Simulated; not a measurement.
# NaGdSe₂: which moments are parallel?

NaGdSe₂, trigonal, space group R3̄m (No. 166). Collinear spins, LDA+U. Red arrows stand for moments up, blue ones for moments down; the arrows' direction in space is only a way to draw them. Other atoms are drawn small. Thin lines mark a cell that repeats in the calculation.

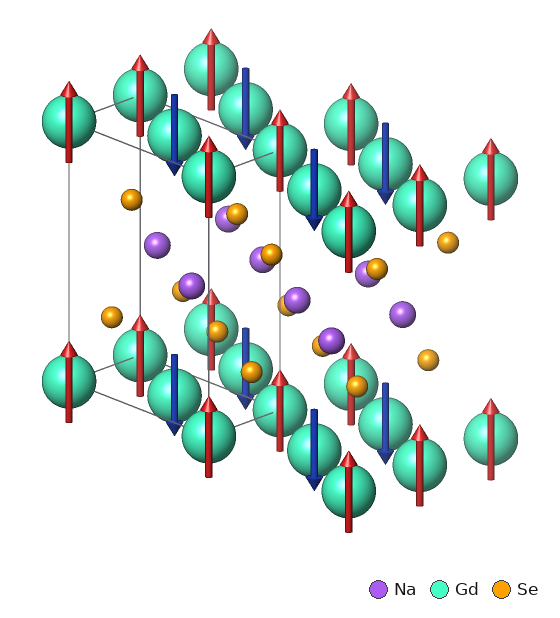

The Gd atoms carry 7.01 μB each, as the program attributes them to the atoms. Counted once each, as many moments point up as down, so the order is antiferromagnetic; the picture shows some atoms more than once. Seen from any one Gd atom, of the 6 Gd at 4.17 Å, 2 are parallel and 4 antiparallel. Whether this order is the lowest in energy takes runs of other orders to tell.

Measured cost: 22 s on 4 threads of AMD EPYC 7R43 (Zen 3), shared host (SCF, LDA+U, spin-polarised, NaGdSe2, 8 atoms, k-mesh 8×8×4, cutoff 420 eV).
